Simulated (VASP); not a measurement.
# A vacancy on the Si site in a supercell of CoSi2, part 4 of 5

Aim: the formation energy and local structure of a vacancy on the Si site in CoSi2. The start is a cell from a database of measured crystal structures.

VASP 6.6.1, plane waves and PAW; the level of theory is named at each step.

Still holding for the runs below: A U on the itinerant d states of such a compound is hard to justify; it moves the bands at the Fermi level.

So far. Step 5 (Reference Co): The run ended after 7 ionic steps, 0.079 eV below its first step, once forces and stress met EDIFFG = -0.02. Step 5 (Reference Co): Energy at zero smearing: -15.49269 eV.

The database entry behind the starting cell differs from later determinations by our own check (0.1 to 0.3 % short, probably kX units), so it need not match the best structure at ambient conditions.

## (6) Relaxing the defect

This step: PBEsol, DFT+U (Co d 3 eV), spin-polarised from a ferromagnetic start; plane waves and PAW (Co, Si) (VASP 6.6.1).

System of this step: Co8Si15. The cell holds 23 atoms: 8 Co and 15 Si. Its edges and angles: a = 7.460 Å, b = 7.460 Å, c = 7.460 Å, α = 60.0°, β = 60.0°, γ = 60.0°. It derives from CoSi2. Nearest the centre at fractional (0.375, 0.375, 0.375): Co4 at 2.28 Å, Co8 at 2.28 Å, Co7 at 2.28 Å, Co6 at 2.28 Å, Si20 at 2.64 Å, Si19 at 2.64 Å, Si18 at 2.64 Å, Si17 at 2.64 Å.

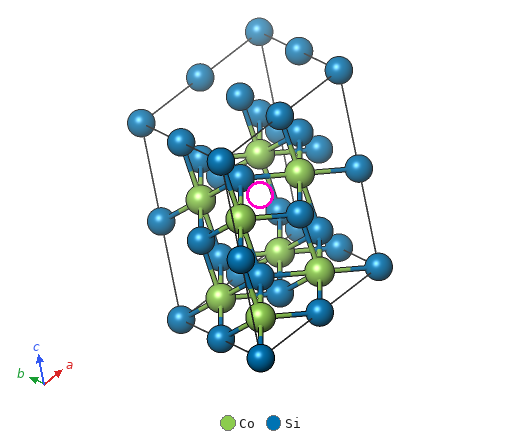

The cell of this step (cobalt green, silicon blue). A ring marks the centre wherever it is empty. Bonds to atoms that aren't drawn are left out. Some periodic images of atoms are drawn too.

The host is treated as a metal, since its gap is under 0.3 eV or closed. The run keeps 24 symmetry operations, which cuts the number of k-points but bars distortions that break them. The atoms relax at the host's fixed cell.

INCAR

```
SYSTEM = Co8Si15
PREC = Normal
ENCUT = 300
EDIFF = 1E-05
NELM = 120
ISMEAR = 1
SIGMA = 0.2
LREAL = Auto
ALGO = Fast
GGA = PS
NBANDS = 110
ISPIN = 2
MAGMOM = 2 2 2 2 2 2 2 2 0 0 0 0 0 0 0 0 0 0 0 0 0 0 0
LDAU = .TRUE.
LDAUTYPE = 2
LDAUL = 2 -1
LDAUU = 3 0
LDAUJ = 0 0
LDAUPRINT = 1
LASPH = .TRUE.
LMAXMIX = 4
LORBIT = 11
LWAVE = .FALSE.
LCHARG = .TRUE.
KPAR = 4
IBRION = 2
NSW = 50
ISIF = 2
EDIFFG = -0.03
POTIM = 0.4
MAXMIX = 40
ISYM = 2
```

POSCAR

```
Co8Si15
1.0
    0.0000000000      5.2748974392      5.2748974392
    5.2748974392      0.0000000000      5.2748974392
    5.2748974392      5.2748974392      0.0000000000
Co Si
8 15
Direct
    0.0000000000      0.0000000000      0.0000000000
    0.0000000000      0.0000000000      0.5000000000
    0.0000000000      0.5000000000      0.0000000000
    0.0000000000      0.5000000000      0.5000000000
    0.5000000000      0.0000000000      0.0000000000
    0.5000000000      0.0000000000      0.5000000000
    0.5000000000      0.5000000000      0.0000000000
    0.5000000000      0.5000000000      0.5000000000
    0.3750000000      0.3750000000      0.8750000000
    0.3750000000      0.8750000000      0.3750000000
    0.3750000000      0.8750000000      0.8750000000
    0.8750000000      0.3750000000      0.3750000000
    0.8750000000      0.3750000000      0.8750000000
    0.8750000000      0.8750000000      0.3750000000
    0.8750000000      0.8750000000      0.8750000000
    0.1250000000      0.1250000000      0.1250000000
    0.1250000000      0.1250000000      0.6250000000
    0.1250000000      0.6250000000      0.1250000000
    0.1250000000      0.6250000000      0.6250000000
    0.6250000000      0.1250000000      0.1250000000
    0.6250000000      0.1250000000      0.6250000000
    0.6250000000      0.6250000000      0.1250000000
    0.6250000000      0.6250000000      0.6250000000
```

KPOINTS

```
Automatic mesh
0
Gamma
4 4 4
0 0 0
```

Potentials, in the order of the species: Co and Si (PBE family, release 64).

The run is started by

```
> mpirun -np 4 vasp_std
```

The program printed:

```text
[banner, memory and clock lines left out]
running    4 mpi-ranks, on    1 nodes
 distrk:  each k-point on    1 cores,    4 groups
 distr:  one band on    1 cores,    1 groups

 POSCAR found type information on POSCAR CoSi
 POSCAR found :  2 types and      23 ions
 [... a notice as in an earlier step ...]

 LDA part: xc-table for (Slater+PW92), standard interpolation
 POSCAR, INCAR and KPOINTS ok, starting setup
 FFT: planning ... GRIDC
 FFT: planning ... GRID_SOFT
 FFT: planning ... GRID
 WAVECAR not read
 entering main loop
       N       E                     dE             d eps       ncg     rms          rms(c)
DAV:   1     0.702408658645E+03    0.70241E+03   -0.35196E+04  3520   0.796E+02
DAV:   2    -0.646932523847E+02   -0.76710E+03   -0.70323E+03  3562   0.234E+02
DAV:   3    -0.140865687562E+03   -0.76172E+02   -0.70269E+02  3940   0.843E+01
DAV:   4    -0.143931941229E+03   -0.30663E+01   -0.30286E+01  4232   0.178E+01
DAV:   5    -0.144026727495E+03   -0.94786E-01   -0.94697E-01  4688   0.289E+00    0.433E+01
RMM:   6    -0.171567333766E+03   -0.27541E+02   -0.16926E+02  3520   0.563E+01    0.497E+01
RMM:   7    -0.138107997750E+03    0.33459E+02   -0.63497E+01  3520   0.348E+01    0.120E+01
RMM:   8    -0.138727220769E+03   -0.61922E+00   -0.24550E+00  3520   0.406E+00    0.883E+00
RMM:   9    -0.138387467565E+03    0.33975E+00   -0.15555E+00  3520   0.529E+00    0.544E+00
RMM:  10    -0.138193182577E+03    0.19428E+00   -0.42882E-01  3520   0.256E+00    0.176E+00
RMM:  11    -0.138202647250E+03   -0.94647E-02   -0.10129E-01  3560   0.974E-01    0.871E-01
RMM:  12    -0.138207666025E+03   -0.50188E-02   -0.29465E-02  3800   0.498E-01    0.597E-01
RMM:  13    -0.138208423961E+03   -0.75794E-03   -0.86452E-03  3645   0.312E-01    0.252E-01
RMM:  14    -0.138209048462E+03   -0.62450E-03   -0.41893E-03  3954   0.153E-01    0.140E-01
RMM:  15    -0.138209088240E+03   -0.39778E-04   -0.81686E-04  4024   0.704E-02    0.616E-02
RMM:  16    -0.138209103177E+03   -0.14938E-04   -0.11568E-04  3543   0.261E-02    0.299E-02
RMM:  17    -0.138209110891E+03   -0.77138E-05   -0.24741E-05  2650   0.143E-02
   1 F= -.13820911E+03 E0= -.13820399E+03  d E =-.138209E+03  mag=    -0.0002
 curvature:   0.00 expect dE= 0.000E+00 dE for cont linesearch  0.000E+00
 trial: gam= 0.00000 g(F)=  0.934E-02 g(S)=  0.000E+00 ort = 0.000E+00 (trialstep = 0.100E+01)
 search vector abs. value=  0.934E-02
 bond charge predicted
       N       E                     dE             d eps       ncg     rms          rms(c)
DAV:   1    -0.138215392547E+03   -0.62894E-02   -0.69075E-01  4002   0.205E+00    0.235E-01
RMM:   2    -0.138215662074E+03   -0.26953E-03   -0.10882E-02  3520   0.425E-01    0.153E-01
RMM:   3    -0.138215818794E+03   -0.15672E-03   -0.20837E-03  3521   0.152E-01    0.593E-02
RMM:   4    -0.138215843497E+03   -0.24703E-04   -0.40750E-04  3648   0.825E-02    0.654E-02
RMM:   5    -0.138215830416E+03    0.13082E-04   -0.11192E-04  3405   0.406E-02    0.200E-02
RMM:   6    -0.138215832524E+03   -0.21080E-05   -0.31101E-05  3074   0.181E-02
   2 F= -.13821583E+03 E0= -.13821100E+03  d E =-.672163E-02  mag=    -0.0001
[...]
3 F= -.13821739E+03 E0= -.13821272E+03  d E =-.827620E-02  mag=    -0.0002
[...]
4 F= -.13821741E+03 E0= -.13821277E+03  d E =-.830188E-02  mag=    -0.0002
 curvature:  -0.87 expect dE=-0.738E-03 dE for cont linesearch -0.907E-06
 trial: gam= 0.07976 g(F)=  0.844E-03 g(S)=  0.000E+00 ort = 0.984E-04 (trialstep = 0.115E+01)
 search vector abs. value=  0.919E-03
 bond charge predicted
       N       E                     dE             d eps       ncg     rms          rms(c)
DAV:   1    -0.138218119539E+03   -0.70734E-03   -0.11142E-01  3708   0.797E-01    0.745E-02
RMM:   2    -0.138218158619E+03   -0.39080E-04   -0.13937E-03  3522   0.148E-01    0.113E-01
RMM:   3    -0.138218166700E+03   -0.80804E-05   -0.33692E-04  3520   0.743E-02    0.714E-02
RMM:   4    -0.138218165025E+03    0.16748E-05   -0.78527E-05  3489   0.322E-02
   5 F= -.13821817E+03 E0= -.13821335E+03  d E =-.752257E-03  mag=    -0.0017
 trial-energy change:   -0.000752  1 .order   -0.000713   -0.000979   -0.000447
 step:   2.1175(harm=  2.1175)  dis= 0.00333  next Energy=  -138.218314 (dE=-0.902E-03)
 reached required accuracy - stopping structural energy minimisation
```

Elapsed: 57 s, on 4 MPI ranks of Intel Xeon 6975P-C (Granite Rapids), shared host; peak memory 1.3 GiB; 3.8 min of CPU time.

Parts of OUTCAR (step 6):

```text
   k-points           NKPTS =      8   k-points in BZ     NKDIM =      8   number of bands    NBANDS=    110

   NELECT =     132.0000    total number of electrons

atom =   1  type =  1  l = 2

 onsite density matrix

spin component  1

  0.7547  0.0036  0.0047  0.0036  0.0000
  0.0036  0.7547 -0.0024  0.0036  0.0041
  0.0047 -0.0024  0.8266 -0.0024  0.0000
  0.0036  0.0036 -0.0024  0.7547 -0.0041
  0.0000  0.0041  0.0000 -0.0041  0.8266

spin component  2

  0.7547  0.0036  0.0047  0.0036  0.0000
  0.0036  0.7547 -0.0024  0.0036  0.0041
  0.0047 -0.0024  0.8265 -0.0024  0.0000
  0.0036  0.0036 -0.0024  0.7547 -0.0041
  0.0000  0.0041  0.0000 -0.0041  0.8265

 occupancies and eigenvectors

  o =  0.7506  v =  0.0000  0.0000  0.0000  0.0000  0.0000  0.6199  0.1471 -0.0579 -0.7670 -0.0493      0.0000  0.0000  0.0000  0.0000  0.0000  0.0000  0.0000  0.0000  0.0000  0.0000
  o =  0.7506  v =  0.0000  0.0000  0.0000  0.0000  0.0000 -0.5278  0.8007  0.0493 -0.2730 -0.0579      0.0000  0.0000  0.0000  0.0000  0.0000  0.0000  0.0000  0.0000  0.0000  0.0000
  o =  0.7506  v =  0.6558  0.0899 -0.0612 -0.7457 -0.0450  0.0000  0.0000  0.0000  0.0000  0.0000      0.0000  0.0000  0.0000  0.0000  0.0000  0.0000  0.0000  0.0000  0.0000  0.0000
  o =  0.7506  v = -0.4824  0.8092  0.0450 -0.3267 -0.0612  0.0000  0.0000  0.0000  0.0000  0.0000      0.0000  0.0000  0.0000  0.0000  0.0000  0.0000  0.0000  0.0000  0.0000  0.0000
  o =  0.7619  v =  0.5774  0.5774  0.0000  0.5774 -0.0000  0.0000  0.0000  0.0000  0.0000  0.0000      0.0000  0.0000  0.0000  0.0000  0.0000  0.0000  0.0000  0.0000  0.0000  0.0000
  o =  0.7619  v =  0.0000  0.0000  0.0000  0.0000  0.0000  0.5774  0.5774  0.0000  0.5774 -0.0000      0.0000  0.0000  0.0000  0.0000  0.0000  0.0000  0.0000  0.0000  0.0000  0.0000
  o =  0.8270  v =  0.0000  0.0000  0.0000  0.0000  0.0000 -0.0532  0.0542 -0.8553 -0.0010  0.5125      0.0000  0.0000  0.0000  0.0000  0.0000  0.0000  0.0000  0.0000  0.0000  0.0000
  o =  0.8270  v =  0.0000  0.0000  0.0000  0.0000  0.0000  0.0319  0.0302  0.5125 -0.0620  0.8553      0.0000  0.0000  0.0000  0.0000  0.0000  0.0000  0.0000  0.0000  0.0000  0.0000
  o =  0.8270  v =  0.0408 -0.0609  0.6562  0.0200 -0.7508  0.0000  0.0000  0.0000  0.0000  0.0000      0.0000  0.0000  0.0000  0.0000  0.0000  0.0000  0.0000  0.0000  0.0000  0.0000
  o =  0.8270  v = -0.0467 -0.0120 -0.7508  0.0587 -0.6562  0.0000  0.0000  0.0000  0.0000  0.0000      0.0000  0.0000  0.0000  0.0000  0.0000  0.0000  0.0000  0.0000  0.0000  0.0000

atom =   2  type =  1  l = 2

 onsite density matrix

spin component  1

  0.7547 -0.0036  0.0047 -0.0036  0.0000
 -0.0036  0.7547  0.0024  0.0036 -0.0041
  0.0047  0.0024  0.8266  0.0024 -0.0000
 -0.0036  0.0036  0.0024  0.7547  0.0041
  0.0000 -0.0041 -0.0000  0.0041  0.8266

spin component  2

  0.7547 -0.0036  0.0047 -0.0036  0.0000
 -0.0036  0.7547  0.0024  0.0036 -0.0041
  0.0047  0.0024  0.8265  0.0024 -0.0000
 -0.0036  0.0036  0.0024  0.7547  0.0041
  0.0000 -0.0041 -0.0000  0.0041  0.8265

 occupancies and eigenvectors

  o =  0.7506  v =  0.0000  0.0000  0.0000  0.0000  0.0000  0.5484 -0.2469 -0.0512  0.7953 -0.0562      0.0000  0.0000  0.0000  0.0000  0.0000  0.0000  0.0000  0.0000  0.0000  0.0000
  o =  0.7506  v =  0.0000  0.0000  0.0000  0.0000  0.0000  0.6017  0.7758 -0.0562 -0.1741  0.0512      0.0000  0.0000  0.0000  0.0000  0.0000  0.0000  0.0000  0.0000  0.0000  0.0000
  o =  0.7506  v = -0.2087  0.5772  0.0195 -0.7858  0.0735  0.0000  0.0000  0.0000  0.0000  0.0000      0.0000  0.0000  0.0000  0.0000  0.0000  0.0000  0.0000  0.0000  0.0000  0.0000
  o =  0.7506  v = -0.7869 -0.5742  0.0735 -0.2128 -0.0195  0.0000  0.0000  0.0000  0.0000  0.0000      0.0000  0.0000  0.0000  0.0000  0.0000  0.0000  0.0000  0.0000  0.0000  0.0000
  o =  0.7619  v = -0.5774  0.5774  0.0000  0.5774  0.0000  0.0000  0.0000  0.0000  0.0000  0.0000      0.0000  0.0000  0.0000  0.0000  0.0000  0.0000  0.0000  0.0000  0.0000  0.0000
[...]
...
     60       8.1917      1.00000
     61       8.1917      1.00000
     62       9.5372      1.03529
     63       9.5372      1.03529
     64       9.5372      1.03529
     65       9.8358      0.30745
     66       9.8358      0.30745
     67      10.7069     -0.00000
     68      10.7069     -0.00000
     69      10.7069     -0.00000
    ...

 k-point     2 :       0.2500    0.0000    0.0000
  band No.  band energies     occupation
    ...
     62       9.2342      1.00031
     63       9.3568      1.00460
     64       9.3568      1.00460
     65       9.7859      0.51248
     66       9.7859      0.51247
     67      10.0652     -0.03243
     68      10.7551     -0.00000
     69      10.7551     -0.00000
     70      11.0910     -0.00000
     71      11.8275     -0.00000
    ...

  Total       -2.6501962     -2.6501962     -2.6501962      0.0000000      0.0000000      0.0000000
  in kB      -14.4649372    -14.4649372    -14.4649372      0.0000000      0.0000000      0.0000000
  external PRESSURE =     -14.4649372 kB  Pullay stress =       0.0000000 kB

 POSITION                                       TOTAL-FORCE (eV/Angst)
 -----------------------------------------------------------------------------------
      0.00356      0.00356      0.00356        -0.005649     -0.005649     -0.005649
      2.63388      2.63388      0.00356         0.005649      0.005649     -0.005649
      2.63388      0.00356      2.63388         0.005649     -0.005649      0.005649
      5.26922      2.64312      2.64312        -0.013806      0.013806      0.013806
      0.00356      2.63388      2.63388        -0.005649      0.005649      0.005649
      2.64312      5.26922      2.64312         0.013806     -0.013806      0.013806
      2.64312      2.64312      5.26922         0.013806      0.013806     -0.013806
      5.26922      5.26922      5.26922        -0.013806     -0.013806     -0.013806
      6.59362      6.59362      3.94845         0.000000      0.000000      0.014344
      6.59362      3.94845      6.59362         0.000000      0.014344      0.000000
      9.23879      6.59362      6.59362        -0.014344      0.000000      0.000000
      3.94845      6.59362      6.59362         0.014344      0.000000      0.000000
      6.59362      9.23879      6.59362         0.000000     -0.014344      0.000000
      6.59362      6.59362      9.23879         0.000000      0.000000     -0.014344
      9.23107      9.23107      9.23107         0.000000      0.000000      0.000000
      1.31872      1.31872      1.31872         0.000000      0.000000      0.000000
      3.95617      3.95617      1.31076         0.000000      0.000000     -0.015119
      3.95617      1.31076      3.95617         0.000000     -0.015119      0.000000
      6.60158      3.95617      3.95617         0.015119      0.000000      0.000000
      1.31076      3.95617      3.95617        -0.015119      0.000000      0.000000
      3.95617      6.60158      3.95617         0.000000      0.015119      0.000000
      3.95617      3.95617      6.60158         0.000000      0.000000      0.015119
      6.59362      6.59362      6.59362         0.000000      0.000000      0.000000
 -----------------------------------------------------------------------------------
    total drift:                                0.000015      0.000015      0.000015

  FREE ENERGIE OF THE ION-ELECTRON SYSTEM (eV)
  ---------------------------------------------------
  free  energy   TOTEN  =      -138.2181650250 eV

  energy  without entropy=     -138.2037166862  energy(sigma->0) =     -138.21334891

 magnetization (x)
# of ion       s       p       d       tot
------------------------------------------
    1       -0.000  -0.000   0.000   0.000
    2       -0.000  -0.000   0.000   0.000
    3       -0.000  -0.000   0.000   0.000
    4        0.000  -0.000   0.000   0.000
    5       -0.000  -0.000   0.000   0.000
    6        0.000  -0.000   0.000   0.000
    7        0.000  -0.000   0.000   0.000
    8        0.000  -0.000   0.000   0.000
    9       -0.000  -0.000   0.000  -0.000
   10       -0.000  -0.000   0.000  -0.000
   11       -0.000  -0.000   0.000  -0.000
   12       -0.000  -0.000   0.000  -0.000
   13       -0.000  -0.000   0.000  -0.000
   14       -0.000  -0.000   0.000  -0.000
   15       -0.000  -0.000   0.000  -0.000
   16        0.000  -0.000   0.000  -0.000
   17       -0.000  -0.000   0.000  -0.000
   18       -0.000  -0.000   0.000  -0.000
   19       -0.000  -0.000   0.000  -0.000
   20       -0.000  -0.000   0.000  -0.000
   21       -0.000  -0.000   0.000  -0.000
   22       -0.000  -0.000   0.000  -0.000
   23        0.000   0.000   0.000   0.000
--------------------------------------------------
tot         -0.000  -0.000   0.001   0.000

[... 6 parts as in an earlier step ...]

[... 16 further parts left out ...]
[key lines of the parts left out:]
E-fermi :   9.7889
```

CONTCAR:

```
Co8Si15
   1.00000000000000
     0.0000000000000000    5.2748974392000001    5.2748974392000001
     5.2748974392000001    0.0000000000000000    5.2748974392000001
     5.2748974392000001    5.2748974392000001    0.0000000000000000
  Co              Si
     8    15
Direct
     0.0003379049827530    0.0003379049827530    0.0003379049827530
     0.0003379049827530    0.0003379049827530    0.4989862850517410
     0.0003379049827530    0.4989862850517410    0.0003379049827530
     0.0016132184800876    0.4994622605066374    0.4994622605066374
     0.4989862850517410    0.0003379049827530    0.0003379049827530
     0.4994622605066374    0.0016132184800876    0.4994622605066374
     0.4994622605066374    0.4994622605066374    0.0016132184800876
     0.4994622605066374    0.4994622605066374    0.4994622605066374
     0.3742682964158909    0.3742682964158909    0.8757317035841091
     0.3742682964158909    0.8757317035841091    0.3742682964158909
     0.3742682964158909    0.8757317035841091    0.8757317035841091
     0.8757317035841091    0.3742682964158909    0.3742682964158909
     0.8757317035841091    0.3742682964158909    0.8757317035841091
     0.8757317035841091    0.8757317035841091    0.3742682964158909
     0.8750000000000000    0.8750000000000000    0.8750000000000000
     0.1250000000000000    0.1250000000000000    0.1250000000000000
     0.1242453435356165    0.1242453435356165    0.6257546564643836
     0.1242453435356165    0.6257546564643836    0.1242453435356165
     0.1242453435356165    0.6257546564643836    0.6257546564643836
     0.6257546564643836    0.1242453435356165    0.1242453435356165
     0.6257546564643836    0.1242453435356165    0.6257546564643836
     0.6257546564643836    0.6257546564643836    0.1242453435356165
     0.6250000000000000    0.6250000000000000    0.6250000000000000
```

The steps of the relaxation:

```csv
step,energy less that of the first step (eV),largest force (eV/Å)
1,0.0000,0.1192
2,-0.0067,0.0682
3,-0.0083,0.0404
4,-0.0083,0.0451
5,-0.0091,0.0239
```

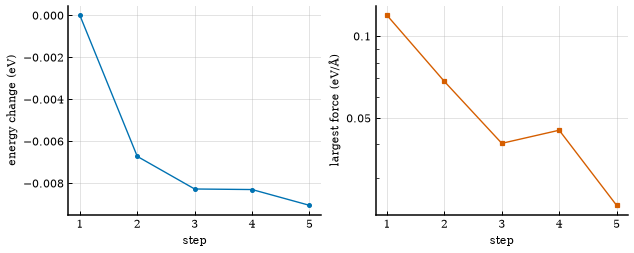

Energy and largest force along the relaxation.

Final coordinates:

```
Co Si
1.0
     0.00000    5.27490    5.27490
     5.27490    0.00000    5.27490
     5.27490    5.27490    0.00000
Co Si
8 15
Cartesian
  0.0036 0.0036 0.0036
  2.6339 2.6339 0.0036
  2.6339 0.0036 2.6339
  5.2692 2.6431 2.6431
  0.0036 2.6339 2.6339
  2.6431 5.2692 2.6431
  2.6431 2.6431 5.2692
  5.2692 5.2692 5.2692
  6.5936 6.5936 3.9485
  6.5936 3.9485 6.5936
  9.2388 6.5936 6.5936
  3.9485 6.5936 6.5936
  6.5936 9.2388 6.5936
  6.5936 6.5936 9.2388
  9.2311 9.2311 9.2311
  1.3187 1.3187 1.3187
  3.9562 3.9562 1.3108
  3.9562 1.3108 3.9562
  6.6016 3.9562 3.9562
  1.3108 3.9562 3.9562
  3.9562 6.6016 3.9562
  3.9562 3.9562 6.6016
  6.5936 6.5936 6.5936
```

Numbers from this step:

| Quantity | Value |
| --- | --- |
| electronic steps | 34 |
| electrons | 132 |
| free energy (TOTEN) | -138.2182 eV |
| energy at zero smearing | -138.2133 eV |
| Fermi energy | 9.789 eV |

The spin moment in the PAW sphere vanishes on all atoms.

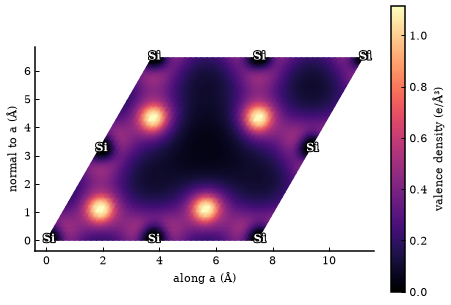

Valence density in the ac plane at fractional y = 0.375, through the centre, with atoms of Si within 0.45 Å of it. It is the smooth field of the valence electrons, not physical close to the nuclei.

The run ended after 5 ionic steps, 0.009 eV below its first step, once the forces on the free atoms met EDIFFG = -0.03.

The 4 first neighbours (Co) lie 2.28 Å from the site in the perfect crystal and 2.27 Å on average after the relaxation (-0.4 %).

## (7) Putting the energies together

This step: point defect, PBEsol, DFT+U (Co d 3 eV); plane waves and PAW (VASP 6.6.1).

No new run; the numbers come from the runs before.

This step gave:

```
formation energy of the neutral defect : 2.987 eV
```

Formation energy:

```csv
formation energy (eV),largest move (Å)
2.987,0.009826
```

The formation energy is the energy of the relaxed defect cell less that of the perfect cell, with each removed atom booked to its reference and each added atom taken from it.

References, in eV an atom: Si -5.745 (crystal Fd-3m) and Co -7.746 (crystal P6_3/mmc). They were run at the supercell's cutoff and functional, without U, and count both elements from their own phases.

[end of part 4 of 5]

[Lines on the potential files, build, host, timing and source positions are cut from VASP's logs without a mark.]

[Logs are printed without paths, hosts, clocks, repeated set-up lines and the standing remarks that a program may print on its own settings, such as how far it seeks lower states.]

[Hosts, paths, dates, database ids (printed as entryN), source tags and the programs' standing remarks are cut or masked in the printed files.]

[Runs that stopped without an error message from VASP are left out.]

[In band tables of VASP the shares of atoms and orbitals are scaled to a sum of 1 inside the atoms' spheres.]
